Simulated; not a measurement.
# Relaxation around a Zn vacancy in ZnO

A Zn vacancy in ZnO, a crystal with space group P6₃mc: neutral, in a supercell of 71 atoms whose total spin moment was set to 2 μB. The atoms were relaxed with r²SCAN.

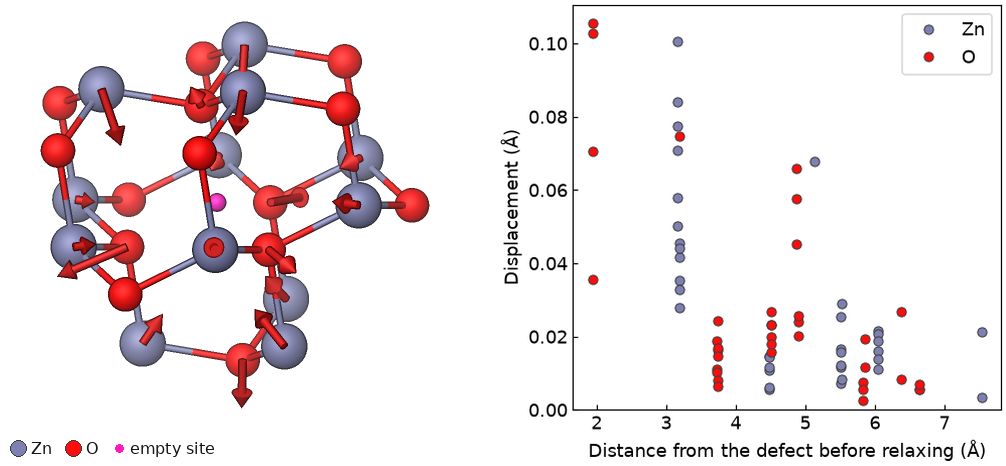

Left: the surroundings of the defect before relaxing, with arrows 14 times as long as the displacements. Right: how far each atom moves.

The nearest neighbours of the empty site are four O. Their distance from it grows from 1.94 to 2.02 Å on average. They don't all do so alike: afterwards they lie between 1.98 and 2.05 Å away. The largest displacement is 0.11 Å; beyond 4.8 Å, half the shortest distance between a defect and its periodic image, no atom moves by more than 0.07 Å.

Cost of the run (relaxation of atoms, r2SCAN, spin-polarised, Zn35O36, 71 atoms, k-mesh 1×1×1, cutoff 500 eV): 4.6 min of wall time on 8 threads of Arm Neoverse V2, shared host.
